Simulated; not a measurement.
**SnPt3 (Pm-3m): phonon-mediated transition temperature**

Wanted: λ, ω_log and Tc of SnPt3 (Pm-3m). The cell shown first is a relaxed one, from steps not shown here.

Program: an electronic-structure code. Level of theory: DFT PBEsol, scalar-relativistic, plane waves, PAW. Results are calculated unless marked as measured.

### Step 1. The cell after earlier relaxation steps

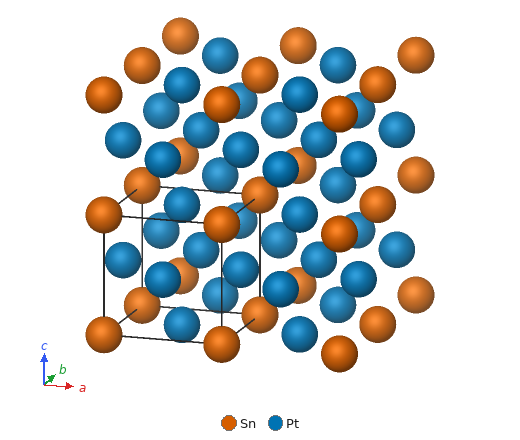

Start, viewed slightly off an axis; tin orange, platinum blue. 2×2×2 cells are drawn. Some periodic images of atoms are drawn too.

As a file:

```cif
data_structure
_symmetry_space_group_name_H-M 'P 1'
_symmetry_Int_Tables_number 1
_cell_length_a 4.0063
_cell_length_b 4.0063
_cell_length_c 4.0063
_cell_angle_alpha 90.000
_cell_angle_beta 90.000
_cell_angle_gamma 90.000
_cell_volume 64.30
loop_
_atom_site_label
_atom_site_type_symbol
_atom_site_fract_x
_atom_site_fract_y
_atom_site_fract_z
_atom_site_occupancy
Sn1 Sn 0.00000 0.00000 0.00000 1
Pt2 Pt 0.00000 0.50000 0.50000 1
Pt3 Pt 0.50000 0.00000 0.50000 1
Pt4 Pt 0.50000 0.50000 0.00000 1
```

### Step 2. Coupling and resistivity: Fermi–Dirac smearing of 0.25 eV

The run that gives the couplings also evaluates McMillan's and Allen and Dynes's formulas and, where asked, the Eliashberg equations, over a range of μ*.

Input file input.yaml:

```yaml
crystal:
  lattice:
    - [4.0063054515, 0.0, 0.0]
    - [0.0, 4.0063054515, 0.0]
    - [0.0, 0.0, 4.0063054515]
  atoms:
    - { symbol: Sn, position: [0.0, 0.0, 0.0] }
    - { symbol: Pt, position: [0.0, 0.5, 0.5] }
    - { symbol: Pt, position: [0.5, 0.0, 0.5] }
    - { symbol: Pt, position: [0.5, 0.5, 0.0] }
kpoints:
  mp_grid: { grid: [6, 6, 6] }
hamiltonian:
  xc: pbesol
scf:
  occupations: { method: fermi_dirac, width: 0.25 }
output:
  eigenvalues: true
phonons:
  method: dfpt
  qmesh: [2, 2, 2]
  temperatures: { t_max: 1000, t_step: 50 }
  qpath:
    path:
      - [[0.0, 0.0, 0.0], [0.0, 0.5, 0.0], [0.5, 0.5, 0.0], [0.0, 0.0, 0.0], [0.5, 0.5, 0.5], [0.0, 0.5, 0.0]]
      - [[0.5, 0.5, 0.5], [0.5, 0.5, 0.0]]
    npoints: 10
  electrical_resistivity:
    mesh: [8, 8, 8]
    temperatures: [20.0, 50.0, 77.0, 100.0, 150.0, 200.0, 300.0, 400.0, 600.0, 800.0]
  superconductivity: { mesh: [8, 8, 8] }
```

Command:

```
dft run input.yaml --threads 4 --pin off --max-ram 10240MiB --backend cpu --events-out ev --progress --plain --runs-dir out
```

Numbers of over 12 decimals in the logs are rounded to 6 here.

What it wrote:

```text
band count auto-derived: 43 (N_el = 68.0; filled up to band 34; 41 by the electrons, moments and atoms)
Engine: dft, aarch64-unknown-linux-gnu
Pseudopotentials: kind: paw
Pseudopotential: Sn, paw, valence charge 14, recommended cutoff 420 eV (normal), Sn.paw
Pseudopotential: Pt, paw, valence charge 18, recommended cutoff 420 eV (normal), Pt.paw
Functional definition: PBEsol
  exchange = pbesol_x
  correlation = pbesol_c
Crystal: 4 atoms, lattice volume = 64.303 Å³
Basis set: ecut = 420 eV, 1237 PW (Γ), exchange–correlation on 54×54×54 points (8 copies of the dense FFT grid, shifted against one another)
Bands: 43, of which v1, the nominal top of the filled ones, is band 34 counted from 1 (33 counted from 0)
Symmetry: 48 space group operations
k-points: 20 of 216
Non-local potential: Sn, projectors of the file, l = 0: 2, l = 1: 2, l = 2: 2, l = 3: 2
Non-local potential: Pt, projectors of the file, l = 0: 3, l = 1: 2, l = 2: 2, l = 3: 1
PAW form: soft (Blöchl's): semilocal exchange-correlation on the pseudo side does not see the compensation charge
PAW frozen core: Sn, regenerated for the run's functional, and the local potential with it (the file was generated under x = pbe(κ = 0.804, μ = 0.219515), c = pbe(β = 0.066725))
PAW frozen core: Pt, regenerated for the run's functional, and the local potential with it (the file was generated under x = pbe(κ = 0.804, μ = 0.219515), c = pbe(β = 0.066725))
PAW one-centre angular grid: Sn, 590 points (default); XC on 64 Gauss nodes
PAW one-centre angular grid: Pt, 590 points (default); XC on 64 Gauss nodes
Initial density: superposition of atomic densities (neutral atoms: chi_scale 0, normalization atom), corrected by the library's trained network
Initial wavefunctions: pseudopotential atomic-orbital guess
Functional: x = pbesol(κ = 0.804, μ = 0.123457), c = pbesol(β = 0.046)
SCF iter   1: F=—  HF=-43102.958752 eV  |F-HF|=—  |Δ(HF+E_count)|=         —  Δρ=5.29e-3  dr2=1.47e-2  ethr=1.77e-3  ⟨swp⟩=6.8  Hψ=3348  notcnv=0
preconditioner: auto → Kerker (q_TF=auto, 2.754 Å⁻¹)  [metal: Δε(μ)=0.134 eV  Ē_g=14.016 eV  σ=0.250 eV  W_gap=0.13  n_scr=26 (ndim 8)  ℏωp=30.7 eV  f_vac=0.000  D(μ)=1.51/eV (n_scr^D=6)]
SCF iter   2: F=—  HF=-43102.955862 eV  |F-HF|=—  |Δ(HF+E_count)|=   2.89e-3  Δρ=2.73e-3  dr2=3.87e-3  ethr=2.17e-5  ⟨swp⟩=2.8  Hψ=1444  notcnv=0
SCF iter   3: F=—  HF=-43102.955006 eV  |F-HF|=—  |Δ(HF+E_count)|=   8.56e-4  Δρ=4.48e-4  dr2=8.30e-5  ethr=5.68e-6  ⟨swp⟩=2.0  Hψ=1144  notcnv=0
SCF iter   4: F=—  HF=-43102.955001 eV  |F-HF|=—  |Δ(HF+E_count)|=   5.34e-6  Δρ=1.07e-4  dr2=7.70e-6  ethr=1.22e-7  ⟨swp⟩=1.4  Hψ=921  notcnv=0
SCF iter   5: F=—  HF=-43102.954995 eV  |F-HF|=—  |Δ(HF+E_count)|=   5.72e-6  Δρ=3.23e-5  dr2=7.41e-7  ethr=1.13e-8  ⟨swp⟩=2.6  Hψ=1260  notcnv=0
SCF iter   6: F=—  HF=-43102.954991 eV  |F-HF|=—  |Δ(HF+E_count)|=   3.93e-6  Δρ=6.68e-6  dr2=3.68e-8  ethr=1.09e-9  ⟨swp⟩=2.1  Hψ=1134  notcnv=0
SCF iter   7: F=—  HF=-43102.954991 eV  |F-HF|=—  |Δ(HF+E_count)|=   6.61e-9  Δρ=1.75e-6  dr2=3.16e-9  ethr=5.41e-11  ⟨swp⟩=2.4  Hψ=1344  notcnv=0
SCF iter   8: F=—  HF=-43102.954991 eV  |F-HF|=—  |Δ(HF+E_count)|=  6.77e-10  Δρ=4.28e-7  dr2=1.87e-10  ethr=4.65e-12  ⟨swp⟩=2.5  Hψ=1244  notcnv=0
SCF iter   9: F=—  HF=-43102.954991 eV  |F-HF|=—  |Δ(HF+E_count)|=  6.55e-11  Δρ=1.16e-7  dr2=1.12e-11  ethr=1.00e-12  ⟨swp⟩=1.1  Hψ=859  notcnv=0
SCF iter  10: F=-43102.954991 eV  HF=-43102.954991 eV  |F-HF|=1.46e-11  |Δ(HF+E_count)|=  1.46e-11  Δρ=1.98e-8  dr2=1.20e-13  ethr=1.00e-12  ⟨swp⟩=5.3  Hψ=3211  notcnv=0
SCF 1 converged in 10 iterations: F = -43102.954991 eV  dr2 = 1.20e-13
  greatest PAW one-centre occupation: 1.000 electrons in one spin orbital (limit 2), on the Pt atom at site 3 (counted from 0), in its partial waves of l = 0
Initial density: read from a saved state, or passed on in memory by an earlier SCF of this step, an earlier step, the calling program or the single point that the run made first
[...]
eigensolver tolerance schedule: the retry pair's looser diagonalisation over-reported the residual by 66492.34 of it (diagonalisation noise at 0.33 of the residual, at the tolerance the schedule requests for it); recorded, not acted on — ethr = c·dr2/N_el stays at c = 1.0e-1
preconditioner: auto → Kerker (q_TF=auto, 2.754 Å⁻¹)  [metal: Δε(μ)=0.128 eV  Ē_g=14.037 eV  σ=0.250 eV  W_gap=0.13  n_scr=26 (ndim 8)  ℏωp=30.7 eV  f_vac=0.000  D(μ)=1.49/eV (n_scr^D=6)]
[...]
SCF 2 converged in 8 iterations: F = -43102.954991 eV  dr2 = 4.36e-14
  greatest PAW one-centre occupation: 1.000 electrons in one spin orbital (limit 2), on the Pt atom at site 1 (counted from 0), in its partial waves of l = 0
phonons: the bands overlap, so this run is a metal and interpolates without the dipole-dipole term. If the crystal is really an insulator or semiconductor, its LO-TO splitting is missing
NSCF: frozen V_eff on 20 k-points
WARN: eigensolver did not converge (k=3): 1 band(s) unlocked after 20 sweeps at ethr=1.73e-12 eV (storage-precision floor; scheduled 1.00e-12 eV) (lowest unlocked band 42, counted from 0; max residual 1.24e-4 eV among the unlocked bands, 1.24e-4 eV over every band; other slots of this pass that fall short are told together in one closing line; warning suppressed until the next SCF loop or pass starts)
NSCF: frozen V_eff on 64 k-points
DFPT response loops at q = (0, 0, 0) (fractional): preconditioner auto → Kerker (q_TF=auto, 2.754 Å⁻¹) (partly filled bands, converged f_vac=0.000); β = 1.00, the filter's whole step (`scf.mixing.beta` (0.50) is not read by the response loops under this deck's `scf.mixing.preconditioner`; to damp them name `kerker` or `kerker_dos`, under which they read `scf.mixing.beta`, and type it under 1.00, their step now; both keys bind the ground state too); Broyden in place of MSR1
NSCF: frozen V_eff on 128 k-points
DFPT response loops at q = (0, 0, -0.5) (fractional): mixed as the last ones told, above
NSCF: frozen V_eff on 128 k-points
DFPT response loops at q = (0, -0.5, -0.5) (fractional): mixed as the last ones told, above
NSCF: frozen V_eff on 128 k-points
DFPT response loops at q = (-0.5, -0.5, -0.5) (fractional): mixed as the last ones told, above
SCF iter   1: F=—  HF=-43102.958752 eV  |F-HF|=—  |Δ(HF+E_count)|=         —  Δρ=5.29e-3  dr2=1.47e-2  ethr=1.77e-3  ⟨swp⟩=6.8  Hψ=3348  notcnv=0
SCF iter   2: F=—  HF=-43102.955862 eV  |F-HF|=—  |Δ(HF+E_count)|=   2.89e-3  Δρ=2.73e-3  dr2=3.87e-3  ethr=2.17e-5  ⟨swp⟩=2.8  Hψ=1444  notcnv=0
[...]
77.00      8.8087e0              no      8.8087e0      8.8087e0      8.8087e0        1.0102e1          8.9581e0
    100.00      1.2352e1              no      1.2352e1      1.2352e1      1.2352e1        1.3971e1          1.2593e1
    150.00      1.9796e1             yes      1.9796e1      1.9796e1      1.9796e1        2.2262e1          2.0211e1
    200.00      2.7089e1              no      2.7089e1      2.7089e1      2.7089e1        3.0613e1          2.7654e1
    300.00      4.1613e1              no      4.1614e1      4.1613e1      4.1613e1        4.8189e1          4.2396e1
    400.00      5.6359e1              no      5.6359e1      5.6358e1      5.6358e1        6.7378e1          5.7250e1
    600.00      8.5956e1              no      8.5957e1      8.5956e1      8.5956e1        1.0815e2          8.6682e1
    800.00      1.1310e2              no      1.1310e2      1.1310e2      1.1310e2        1.4780e2          1.1332e2
  mean free path at 20 K (of a tensor a third of its trace): 809 nm by what each carries, 578 by the Fermi surface alone
  Hall coefficient in a weak field at 20 K (a third of the trace): -5.617e-10 m³/C (how far it moves between the two finest meshes is not known); by each state's relaxation time: -3.333e-10 m³/C; by a constant relaxation time: -6.286e-10 m³/C
  mean free path at 50 K (of a tensor a third of its trace): 86.4 nm by what each carries, 73.7 by the Fermi surface alone
  Hall coefficient in a weak field at 50 K (a third of the trace): -6.174e-10 m³/C (how far it moves between the two finest meshes is not known); by each state's relaxation time: -4.541e-10 m³/C; by a constant relaxation time: -6.608e-10 m³/C
  mean free path at 77 K (of a tensor a third of its trace): 42.5 nm by what each carries, 38.1 by the Fermi surface alone
  Hall coefficient in a weak field at 77 K (a third of the trace): -5.592e-10 m³/C (how far it moves between the two finest meshes is not known); by each state's relaxation time: -4.272e-10 m³/C; by a constant relaxation time: -6.760e-10 m³/C
  mean free path at 100 K (of a tensor a third of its trace): 29.9 nm by what each carries, 27.1 by the Fermi surface alone
  Hall coefficient in a weak field at 100 K (a third of the trace): -5.431e-10 m³/C (how far it moves between the two finest meshes is not known); by each state's relaxation time: -4.237e-10 m³/C; by a constant relaxation time: -6.804e-10 m³/C
  mean free path at 150 K (of a tensor a third of its trace): 18.6 nm by what each carries, 16.9 by the Fermi surface alone
  Hall coefficient in a weak field at 150 K (a third of the trace): -5.518e-10 m³/C (how far it moves between the two finest meshes is not known); by each state's relaxation time: -4.442e-10 m³/C; by a constant relaxation time: -6.797e-10 m³/C
  mean free path at 200 K (of a tensor a third of its trace): 13.8 nm by what each carries, 12.4 by the Fermi surface alone
  Hall coefficient in a weak field at 200 K (a third of the trace): -5.867e-10 m³/C (how far it moves between the two finest meshes is not known); by each state's relaxation time: -4.852e-10 m³/C; by a constant relaxation time: -6.763e-10 m³/C
  mean free path at 300 K (of a tensor a third of its trace): 9.40 nm by what each carries, 8.06 by the Fermi surface alone
  Hall coefficient in a weak field at 300 K (a third of the trace): -7.052e-10 m³/C (how far it moves between the two finest meshes is not known); by each state's relaxation time: -6.163e-10 m³/C; by a constant relaxation time: -6.778e-10 m³/C
  mean free path at 400 K (of a tensor a third of its trace): 7.28 nm by what each carries, 5.95 by the Fermi surface alone
  Hall coefficient in a weak field at 400 K (a third of the trace): -8.518e-10 m³/C (how far it moves between the two finest meshes is not known); by each state's relaxation time: -7.762e-10 m³/C; by a constant relaxation time: -6.928e-10 m³/C
  mean free path at 600 K (of a tensor a third of its trace): 5.13 nm by what each carries, 3.90 by the Fermi surface alone
  Hall coefficient in a weak field at 600 K (a third of the trace): -1.145e-9 m³/C (how far it moves between the two finest meshes is not known); by each state's relaxation time: -1.091e-9 m³/C; by a constant relaxation time: -7.413e-10 m³/C
  mean free path at 800 K (of a tensor a third of its trace): 4.09 nm by what each carries, 2.96 by the Fermi surface alone
  Hall coefficient in a weak field at 800 K (a third of the trace): -1.426e-9 m³/C (how far it moves between the two finest meshes is not known); by each state's relaxation time: -1.382e-9 m³/C; by a constant relaxation time: -7.868e-10 m³/C
  the resistivity times a path that all electrons share, by the Fermi surface of the deck's mesh alone (a third of the trace): 3.352e-15 Ω·m²
  not converged in the mesh (λ; λ_tr; the resistivity at 20 K by 28.98 %; the resistivity at 50 K by 88.82 %; the resistivity at 77 K by 69.91 %; the resistivity at 100 K by 32.66 %; the resistivity at 200 K by 17.09 %; the resistivity at 300 K by 30.48 %; the resistivity at 400 K by 35.20 %; the resistivity at 600 K by 38.26 %; the resistivity at 800 K by 37.85 %): between neighbouring meshes, the two finest first,  [...]
  vibrations of 8 cells: unjudged by the run; compare a larger repeat
  the changes of the potential over all sites missed a rigid shift's by 0.00 % (the site terms' by 0.07 %)
  at the force constants' own smearing the fine mesh and the k-points of their solves give squared frequencies that differ by 8.5 % of the larger at the most, at (-0.5, -0.5, -0.5)
--- Superconductivity: potentials and phonons of a 2×2×2 supercell ---
           mesh         λ    ħω_log (meV)  μ* declared at (meV)
          8×8×8    0.2128           7.673                9.844
          4×4×4    1.7379          13.200               15.604
  λ by the species' shares of the modes' patterns: Sn 0.0245, Pt 0.1883
  with the Fermi level up to 22.4 meV (the hardest mode) off, states and modes as they are: density of states 0.4956 to 0.5776 /eV of one spin and cell, λ 0.2032 to 0.2300
  transition temperature on the deck's mesh (K), isotropic and anisotropic, restricted to the Fermi surface (FSR) and over the full bandwidth (FBW), and the last with the density of states resolved in a narrower window:
        μ*   McMillan   Allen–Dynes      iso. FSR      iso. FBW    aniso. FSR    aniso. FBW  narrow window
      0.08      0.002         0.002    none_found    none_found    none_found    none_found     none_found
      0.10      0.000         0.000    none_found    none_found    none_found    none_found     none_found
      0.12      0.000         0.000    none_found    none_found    none_found    none_found     none_found
      0.13      0.000         0.000    none_found    none_found    none_found    none_found     none_found
      0.14      0.000         0.000    none_found    none_found    none_found    none_found     none_found
      0.16      0.000         0.000    none_found    none_found    none_found    none_found     none_found
      0.20          -             -    none_found    none_found    none_found    none_found     none_found
  none_found: no transition down to 0.1 K
  isotope coefficients −∂ln Tc/∂ln M under μ* = 0.13, the force constants as they are, of the isotropic transitions restricted to the Fermi surface and over the full bandwidth: Sn - and -, Pt - and -
  not converged in the mesh (λ, the transition temperature): between neighbouring meshes, the two finest first, λ moves by 716.66 % and the anisotropic transition temperature over the full bandwidth at μ* = 0.13 by (not known); converged means that the two finest part by at most 2.00 % and 5.00 %
  vibrations of 8 cells: unjudged by the run; compare a larger repeat
  the changes of the potential over all sites missed a rigid shift's by 0.00 % (the site terms' by 0.07 %)
  at the force constants' own smearing the fine mesh and the k-points of their solves give squared frequencies that differ by 8.5 % of the larger at the most, at (-0.5, -0.5, -0.5)
[key lines of the parts left out:]
SCF converged after 10 iterations
Free energy (F): -43102.954991 eV
Fermi energy:    21.514146 eV
```

The job ended after 2.9 min (4 threads of Arm Neoverse V2, shared host; peak memory 2.7 GiB).

In the SCF lines HF is the Harris–Foulkes energy and dr2 the Hartree energy of the density residual, in eV; the loop may stop once dr2 is under the threshold and the program's other checks hold. Hψ counts applications of the Hamiltonian.

This step gave:

| Item | Value |
| --- | --- |
| volume per atom | 16.08 Å³ |
| metallic on mesh | yes |
| gap on the k-mesh | 0 eV |
| zero point energy | 0.08054 eV/cell |
| share of imaginary modes in the plain interpolation between solved wavevectors | 0 |
| highest frequency, solved or plainly interpolated | 180.5 cm⁻¹ |
| Debye temperature (second moment) | 216 K |
| resistivity at 300 K | 41.61 μΩ cm |
| coupling constant λ | 0.2128 |
| density of states at the Fermi level | 0.5229 states/eV a spin and cell |
| log mean phonon energy ħω_log | 7.673 meV |
| transport coupling constant λ_tr | 0.2359, 0.2359, 0.2359 (xx, yy, zz) |
| Drude plasma energy | 2.496, 2.496, 2.496 eV (xx, yy, zz) |
| resistivity times mean free path | 33.52, 33.52, 33.52 × 10⁻¹⁶ Ω m² (xx, yy, zz) |
| second-moment phonon energy ħω₂ | 9.844 meV |

An empty cell: under 1 mK by a formula, or no transition down to the floor of the Eliashberg search. Transition temperatures:

```
  μ*  McMillan Tc (K)  Allen–Dynes Tc (K)
0.08          0.00245             0.00247
 0.1                -                   -
0.12                -                   -
0.13                -                   -
0.14                -                   -
0.16                -                   -
 0.2                -                   -
```

[end of part 1 of 2]

[Logs are printed without paths, hosts, clocks, repeated set-up lines and the standing remarks that a program may print on its own settings, such as how far it seeks lower states.]

[Hosts, paths, dates, database ids (printed as entryN), source tags and the programs' standing remarks are cut or masked in the printed files.]
